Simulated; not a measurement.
# RuB₂: electron–phonon coupling and the meshes behind it

RuB₂ in the orthorhombic space group Pmmn; a = 2.851 Å, b = 4.625 Å and c = 4.024 Å. Computed with PBEsol. λ is the coupling constant of electrons and phonons, and the mesh of the coupling is the one on which the scattering of electrons was summed.

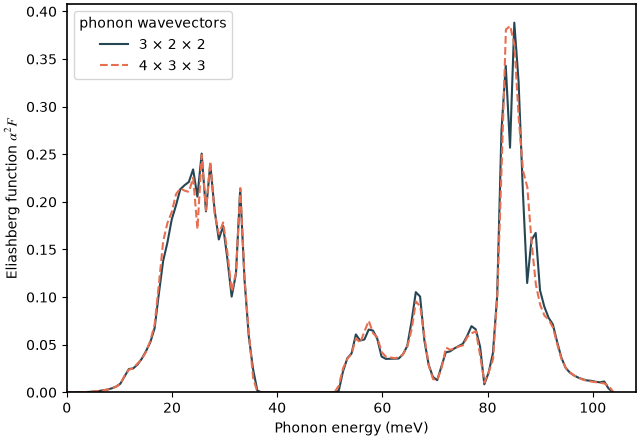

| phonon wavevectors | k-points | mesh of the coupling | λ | mean resistivity at 300 K (μΩ cm) |
| --- | --- | --- | --- | --- |
| 3 × 2 × 2 | 9 × 6 × 8 | 16 × 8 × 12 | 0.389 | 30.3 |
| 4 × 3 × 3 | 12 × 9 × 9 | 20 × 12 × 12 | 0.394 | 30.2 |

From the coarser to the finer set of meshes λ goes from 0.389 to 0.394, a change of 1.4 %. The meshes of electrons and phonons grow together, so the change belongs to both. Halving the mesh of the coupling within the last run changes λ by 3 %, so it is settled no better than that. How far the last value still is from that of endlessly fine meshes can't be read off these runs.

Run times and hardware (DFPT phonons and electron-phonon coupling, PBEsol, B2Ru, 6 atoms, cutoff 420 eV), all on 1 × NVIDIA GB200 (shared by up to 2 runs) with 16 threads of Arm Neoverse V2, shared host:

| k-mesh | q-mesh | dense mesh | wall time |
| --- | --- | --- | --- |
| 9×6×8 | 3×2×2 | 16×8×12 | 78 s |
| 12×9×9 | 4×3×3 | 20×12×12 | 3.5 min |
